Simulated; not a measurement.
# CH₆BSn+: single points off equilibrium

Aim: energy, forces and dipole at a structure displaced at random from a GFN2-xTB minimum, from several density functionals.

Program: an electronic-structure code, Gaussian basis. Level of theory: single points in def2-TZVPP. These are calculated values, not measurements.

Filled d shells of the heavier atoms are correlated. Core potentials replace the inner electrons past krypton, and spin-orbit coupling is left out.

1 further run of the same task is left out (it didn't finish).

## 1. The starting structure

SMILES `B[CH2][SnH2+]`, 9 atoms, charge 1, spin multiplicity 1.

Atoms are counted from 1 here; the program's logs count them from 0.

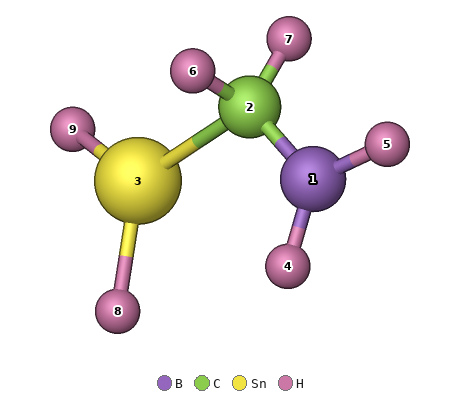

The starting geometry (boron purple, carbon green, tin yellow, hydrogen pink); atoms are numbered from 1 in the order of the file.

Coordinates:

```xyz
9
CH6BSn
B    -0.56590    0.40140   -1.44850
C     0.19500    0.73920   -0.21760
Sn    0.21780   -0.90740    1.40240
H    -0.84050   -0.74880   -1.65910
H    -0.81740    1.32870   -2.26600
H     1.29470    0.74940   -0.45110
H     0.01000    1.76730    0.27550
H    -0.36240   -2.50270    0.99460
H     0.56390   -0.82780    3.21040
```

## 2. PBE0-D4/def2-TZVPP

run/in.yaml

```yaml
crystal:
  periodic: [false, false, false]
  atoms:
    - {symbol: B, position_ang: [-0.565900, 0.401400, -1.448500]}
    - {symbol: C, position_ang: [0.195000, 0.739200, -0.217600]}
    - {symbol: Sn, position_ang: [0.217800, -0.907400, 1.402400]}
    - {symbol: H, position_ang: [-0.840500, -0.748800, -1.659100]}
    - {symbol: H, position_ang: [-0.817400, 1.328700, -2.266000]}
    - {symbol: H, position_ang: [1.294700, 0.749400, -0.451100]}
    - {symbol: H, position_ang: [0.010000, 1.767300, 0.275500]}
    - {symbol: H, position_ang: [-0.362400, -2.502700, 0.994600]}
    - {symbol: H, position_ang: [0.563900, -0.827800, 3.210400]}
basis:
  gaussian: {orbitals: def2-TZVPP}
total_charge: 1
hamiltonian: {xc: pbe0, dispersion: d4}
output: {forces: true, orbitals: {seedname: orbitals}}
```

Started as:

```bash
$ dft run in.yaml --threads 4 --pin off --events-out ev --progress --plain --max-ram 5222MiB
```

Output, cut to the lines that bear on the results:

```text
Functional definition: PBE0
  name "PBE0"
  cite "Adamo & Barone, J. Chem. Phys. 110, 6158 (1999) doi:10.1063/1.478522"
  cite "Perdew, Burke & Ernzerhof, Phys. Rev. Lett. 77, 3865 (1996) doi:10.1103/PhysRevLett.77.3865"
  parent pbe
[...]
1164 factors; their error is unknown
[...]
mean field -7631.22817988 eV, -280.4424629782 hartree, gradient 2.3e-5 eV, S^2 0.000000; 0 other end points of the search recorded, 0 dependent functions left out
[...]
reference -7631.22821690 eV, -280.4424643388 hartree; 19, 19 occupied and 177, 177 virtual orbitals, 1164 factors
Total energy: -7631.33866767 eV, -280.4465233296 hartree
Atom 0 at    -0.565900     0.401400    -1.448500 Å, force    -1.047433     0.014283    -2.196573 eV/Å
Atom 1 at     0.195000     0.739200    -0.217600 Å, force     1.550228     1.344903     3.224065 eV/Å
Atom 2 at     0.217800    -0.907400     1.402400 Å, force    -0.314517     0.561025     0.401962 eV/Å
Atom 3 at    -0.840500    -0.748800    -1.659100 Å, force    -0.140622     0.244189    -0.283045 eV/Å
Atom 4 at    -0.817400     1.328700    -2.266000 Å, force     0.211559    -1.080162     0.922914 eV/Å
Atom 5 at     1.294700     0.749400    -0.451100 Å, force    -0.607801    -0.001389    -0.041550 eV/Å
Atom 6 at     0.010000     1.767300     0.275500 Å, force     0.264921    -1.676582    -0.526243 eV/Å
Atom 7 at    -0.362400    -2.502700     0.994600 Å, force     0.252349     0.488202    -0.013281 eV/Å
Atom 8 at     0.563900    -0.827800     3.210400 Å, force    -0.168683     0.105531    -1.488249 eV/Å
Dipole moment:     0.136862     0.140926     0.039155 e Å
```

It took 4.1 s on 4 threads of Arm Neoverse N1, shared host; peak memory 0.43 GiB.

## 3. wB97M-V/def2-TZVPP

Changes to run/in.yaml since step 2:

```diff
@@ -15,3 +15,3 @@
 total_charge: 1
-hamiltonian: {xc: pbe0, dispersion: d4}
-output: {forces: true, orbitals: {seedname: orbitals}}
+hamiltonian: {xc: {name: wB97M-V}}
+output: {forces: true}
```

Started as:

```bash
$ dft run in.yaml --threads 4 --pin off --events-out ev --progress --plain --max-ram 5222MiB
```

Output, cut to the lines that bear on the results:

```text
Functional definition: wB97M-V
  name "wB97M-V"
  cite "Mardirossian & Head-Gordon, J. Chem. Phys. 144, 214110 (2016) doi:10.1063/1.4952647"
  cite "Becke, J. Chem. Phys. 107, 8554 (1997) doi:10.1063/1.475007"
  cite "Vydrov & Van Voorhis, J. Chem. Phys. 133, 244103 (2010) doi:10.1063/1.3521275"
  # Of w^i u^j: cxij and so on, Table III.
[...]
  gx(w, u) = 1 - cx + cx01*u + cx10*w
  gss(w, u) = css00 + css04*u^4 + css10*w + css20*w^2 + css43*w^4*u^3
  gos(w, u) = cos00 + cos10*w + (cos20 + cos21*u)*w^2 + (cos60 + cos61*u)*w^6
[...]
      + integral(e_c_pw_mod_opposite_spin*gos(b97_w_opposite, b97_u_opposite)) + vv10(b, c)
1135 factors; their error is unknown
298 factors; integrals over basis functions are off by at most 1.1e-5 eV
[...]
Total energy: -7630.79258566 eV, -280.4264551859 hartree
Atom 0 at    -0.565900     0.401400    -1.448500 Å, force    -1.176861     0.019814    -2.468702 eV/Å
Atom 1 at     0.195000     0.739200    -0.217600 Å, force     1.692023     1.297155     3.500258 eV/Å
Atom 2 at     0.217800    -0.907400     1.402400 Å, force    -0.378886     0.474539     0.460163 eV/Å
Atom 3 at    -0.840500    -0.748800    -1.659100 Å, force    -0.091143     0.375975    -0.219743 eV/Å
Atom 4 at    -0.817400     1.328700    -2.266000 Å, force     0.243090    -1.205352     1.030104 eV/Å
Atom 5 at     1.294700     0.749400    -0.451100 Å, force    -0.683457     0.013033    -0.052264 eV/Å
Atom 6 at     0.010000     1.767300     0.275500 Å, force     0.269366    -1.737526    -0.583422 eV/Å
Atom 7 at    -0.362400    -2.502700     0.994600 Å, force     0.320517     0.655821     0.029555 eV/Å
Atom 8 at     0.563900    -0.827800     3.210400 Å, force    -0.194648     0.106541    -1.695949 eV/Å
Dipole moment:     0.145572     0.129049     0.064649 e Å
```

It took 11 s on 4 threads of Arm Neoverse N1, shared host; peak memory 0.57 GiB.

## 4. r2SCAN-D4/def2-TZVPP

Changes to run/in.yaml since step 3:

```diff
@@ -15,3 +15,3 @@
 total_charge: 1
-hamiltonian: {xc: {name: wB97M-V}}
+hamiltonian: {xc: r2scan, dispersion: d4}
 output: {forces: true}
```

Started as:

```bash
$ dft run in.yaml --threads 4 --pin off --events-out ev --progress --plain --max-ram 5222MiB
```

Output, cut to the lines that bear on the results:

```text
Functional definition: r2SCAN
  name "r2SCAN"
  cite "Furness, Kaplan, Ning, Perdew & Sun, J. Phys. Chem. Lett. 11, 8208 (2020) doi:10.1021/acs.jpclett.0c02405"
  cite "Furness, Kaplan, Ning, Perdew & Sun, J. Phys. Chem. Lett. 11, 9248 (2020) doi:10.1021/acs.jpclett.0c03077"
  parent r2scan
[...]
1091 factors; their error is unknown
[...]
mean field -7634.45237741 eV, -280.5609500522 hartree, gradient 6.3e-5 eV, S^2 0.000000; 0 other end points of the search recorded, 0 dependent functions left out
[...]
reference -7634.45239216 eV, -280.5609505941 hartree; 19, 19 occupied and 177, 177 virtual orbitals, 1091 factors
Total energy: -7634.48222847 eV, -280.5620470584 hartree
Atom 0 at    -0.565900     0.401400    -1.448500 Å, force    -1.002292    -0.037377    -2.113179 eV/Å
Atom 1 at     0.195000     0.739200    -0.217600 Å, force     1.433864     1.412181     2.992034 eV/Å
Atom 2 at     0.217800    -0.907400     1.402400 Å, force    -0.266703     0.493220     0.458424 eV/Å
Atom 3 at    -0.840500    -0.748800    -1.659100 Å, force    -0.145875     0.271885    -0.296872 eV/Å
Atom 4 at    -0.817400     1.328700    -2.266000 Å, force     0.215627    -1.069573     0.923624 eV/Å
Atom 5 at     1.294700     0.749400    -0.451100 Å, force    -0.584181     0.002431    -0.027245 eV/Å
Atom 6 at     0.010000     1.767300     0.275500 Å, force     0.287784    -1.639029    -0.492946 eV/Å
Atom 7 at    -0.362400    -2.502700     0.994600 Å, force     0.235891     0.470530    -0.019795 eV/Å
Atom 8 at     0.563900    -0.827800     3.210400 Å, force    -0.174116     0.095732    -1.424046 eV/Å
Dipole moment:     0.128453     0.155698     0.013023 e Å
```

Run time: 4.8 s. Hardware: 4 threads of Arm Neoverse N1, shared host; peak memory 0.25 GiB.

## 5. PBE-D4/def2-TZVPP

Changes to run/in.yaml since step 4:

```diff
@@ -15,3 +15,3 @@
 total_charge: 1
-hamiltonian: {xc: r2scan, dispersion: d4}
+hamiltonian: {xc: pbe, dispersion: d4}
 output: {forces: true}
```

Started as:

```bash
$ dft run in.yaml --threads 4 --pin off --events-out ev --progress --plain --max-ram 5222MiB
```

Output, cut to the lines that bear on the results:

```text
Functional definition: PBE
  name "PBE"
[... 2 set-up lines as earlier in the session ...]
[...]
1091 factors; their error is unknown
[...]
mean field -7630.58960919 eV, -280.4189959385 hartree, gradient 1.5e-5 eV, S^2 0.000000; 0 other end points of the search recorded, 0 dependent functions left out
[...]
reference -7630.58965877 eV, -280.4189977602 hartree; 19, 19 occupied and 177, 177 virtual orbitals, 1091 factors
Total energy: -7630.72057315 eV, -280.4238087750 hartree
Atom 0 at    -0.565900     0.401400    -1.448500 Å, force    -0.946995    -0.007108    -1.992137 eV/Å
Atom 1 at     0.195000     0.739200    -0.217600 Å, force     1.241248     1.329781     2.809762 eV/Å
Atom 2 at     0.217800    -0.907400     1.402400 Å, force    -0.195855     0.554652     0.424132 eV/Å
Atom 3 at    -0.840500    -0.748800    -1.659100 Å, force    -0.183588     0.105931    -0.323211 eV/Å
Atom 4 at    -0.817400     1.328700    -2.266000 Å, force     0.176665    -0.929431     0.799360 eV/Å
Atom 5 at     1.294700     0.749400    -0.451100 Å, force    -0.354183     0.002417    -0.060726 eV/Å
Atom 6 at     0.010000     1.767300     0.275500 Å, force     0.252376    -1.419637    -0.393823 eV/Å
Atom 7 at    -0.362400    -2.502700     0.994600 Å, force     0.151678     0.262696    -0.071993 eV/Å
Atom 8 at     0.563900    -0.827800     3.210400 Å, force    -0.141346     0.100698    -1.191363 eV/Å
Dipole moment:     0.123724     0.161765     0.001166 e Å
```

Wall time 2.7 s (4 threads of Arm Neoverse N1, shared host); peak memory 0.23 GiB.

## 6. SPW92/def2-TZVPP

Changes to run/in.yaml since step 5:

```diff
@@ -15,3 +15,3 @@
 total_charge: 1
-hamiltonian: {xc: pbe, dispersion: d4}
+hamiltonian: {xc: lda}
 output: {forces: true}
```

Started as:

```bash
$ dft run in.yaml --threads 4 --pin off --events-out ev --progress --plain --max-ram 5222MiB
```

Output, cut to the lines that bear on the results:

```text
Functional definition: SPW92
  name "SPW92"
  cite "Dirac, Proc. Camb. Phil. Soc. 26, 376 (1930) doi:10.1017/S0305004100016108"
  cite "Slater, Phys. Rev. 81, 385 (1951) doi:10.1103/PhysRev.81.385"
  cite "Perdew & Wang, Phys. Rev. B 45, 13244 (1992) doi:10.1103/PhysRevB.45.13244"
[...]
1091 factors; their error is unknown
[...]
mean field -7605.05401554 eV, -279.4805801804 hartree, gradient 2.9e-5 eV, S^2 0.000000; 0 other end points of the search recorded, 0 dependent functions left out
[...]
reference -7605.05406196 eV, -279.4805818861 hartree; 19, 19 occupied and 177, 177 virtual orbitals, 1091 factors
Total energy: -7605.05406196 eV, -279.4805818861 hartree
Atom 0 at    -0.565900     0.401400    -1.448500 Å, force    -0.635075     0.105261    -1.462093 eV/Å
Atom 1 at     0.195000     0.739200    -0.217600 Å, force     0.848101     0.899026     2.586496 eV/Å
Atom 2 at     0.217800    -0.907400     1.402400 Å, force    -0.197524     0.720172     0.206991 eV/Å
Atom 3 at    -0.840500    -0.748800    -1.659100 Å, force    -0.195964     0.017583    -0.314231 eV/Å
Atom 4 at    -0.817400     1.328700    -2.266000 Å, force     0.176886    -0.861146     0.757918 eV/Å
Atom 5 at     1.294700     0.749400    -0.451100 Å, force    -0.260904     0.001957    -0.083086 eV/Å
Atom 6 at     0.010000     1.767300     0.275500 Å, force     0.252164    -1.339685    -0.360569 eV/Å
Atom 7 at    -0.362400    -2.502700     0.994600 Å, force     0.174551     0.353979    -0.068142 eV/Å
Atom 8 at     0.563900    -0.827800     3.210400 Å, force    -0.162234     0.102854    -1.263284 eV/Å
Dipole moment:     0.121958     0.158369     0.008539 e Å
```

It took 1.9 s on 4 threads of Arm Neoverse N1, shared host; peak memory 0.22 GiB.

## 7. CAM-B3LYP-D4/def2-TZVPP

Changes to run/in.yaml since step 6:

```diff
@@ -15,3 +15,3 @@
 total_charge: 1
-hamiltonian: {xc: lda}
+hamiltonian: {xc: {name: CAM-B3LYP}, dispersion: d4}
 output: {forces: true}
```

Started as:

```bash
$ dft run in.yaml --threads 4 --pin off --events-out ev --progress --plain --max-ram 5222MiB
```

Output, cut to the lines that bear on the results:

```text
Functional definition: CAM-B3LYP
  name "CAM-B3LYP"
  cite "Yanai, Tew & Handy, Chem. Phys. Lett. 393, 51 (2004) doi:10.1016/j.cplett.2004.06.011"
  cite "Iikura, Tsuneda, Yanai & Hirao, J. Chem. Phys. 115, 3540 (2001) doi:10.1063/1.1383587"
  cite "Becke, Phys. Rev. A 38, 3098 (1988) doi:10.1103/PhysRevA.38.3098"
  cite "Lee, Yang & Parr, Phys. Rev. B 37, 785 (1988) doi:10.1103/PhysRevB.37.785"
  cite "Vosko, Wilk & Nusair, Can. J. Phys. 58, 1200 (1980) doi:10.1139/p80-159"
[...]
  # Exact exchange under (alpha + beta erf(omega r))/r, Becke's under what is left of 1/r.
[...]
1135 factors; their error is unknown
303 factors; integrals over basis functions are off by at most 2.2e-5 eV
[...]
mean field -7631.79855710 eV, -280.4634239544 hartree, gradient 5.9e-5 eV, S^2 0.000000; 0 other end points of the search recorded, 0 dependent functions left out
[...]
Total energy: -7631.91208021 eV, -280.4675958518 hartree
Atom 0 at    -0.565900     0.401400    -1.448500 Å, force    -1.092830     0.039811    -2.313650 eV/Å
Atom 1 at     0.195000     0.739200    -0.217600 Å, force     1.674583     1.350514     3.288583 eV/Å
Atom 2 at     0.217800    -0.907400     1.402400 Å, force    -0.362820     0.476253     0.485419 eV/Å
Atom 3 at    -0.840500    -0.748800    -1.659100 Å, force    -0.106573     0.374697    -0.246264 eV/Å
Atom 4 at    -0.817400     1.328700    -2.266000 Å, force     0.233329    -1.188468     1.005248 eV/Å
Atom 5 at     1.294700     0.749400    -0.451100 Å, force    -0.717123     0.009653    -0.043645 eV/Å
Atom 6 at     0.010000     1.767300     0.275500 Å, force     0.256532    -1.752500    -0.579734 eV/Å
Atom 7 at    -0.362400    -2.502700     0.994600 Å, force     0.296221     0.585336     0.015981 eV/Å
Atom 8 at     0.563900    -0.827800     3.210400 Å, force    -0.181319     0.104704    -1.611939 eV/Å
Dipole moment:     0.142118     0.136431     0.051512 e Å
```

It took 4.5 s on 4 threads of Arm Neoverse N1, shared host; peak memory 0.49 GiB.

## 8. Comparison

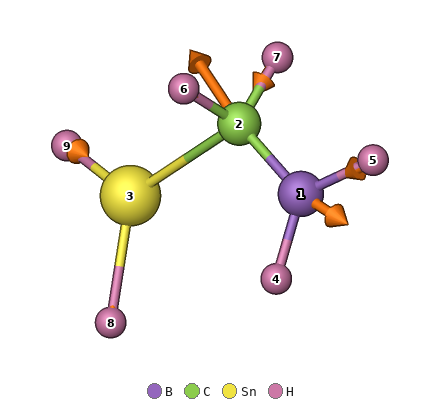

Forces at wB97M-V; the longest arrow is 4.10 eV/Å.

| method | RMS force component (eV/Å) |
| --- | --- |
| PBE0-D4 | 1.044 |
| wB97M-V | 1.138 |
| r2SCAN-D4 | 0.999 |
| PBE-D4 | 0.907 |
| SPW92 | 0.787 |
| CAM-B3LYP-D4 | 1.094 |

Times, from a shared host:

```
      method   time
     PBE0-D4  4.1 s
     wB97M-V   11 s
   r2SCAN-D4  4.8 s
      PBE-D4  2.7 s
       SPW92  1.9 s
CAM-B3LYP-D4  4.5 s
```

## 9. Summary of results

```
              quantity                                 value
   RMS force component  0.787 to 1.138 eV/Å over the methods
HOMO and LUMO, PBE0-D4                   -13.07 and -8.59 eV
```

No sound CCSD(T) forces are at hand. Among the functionals the RMS force differs by up to 45 %.
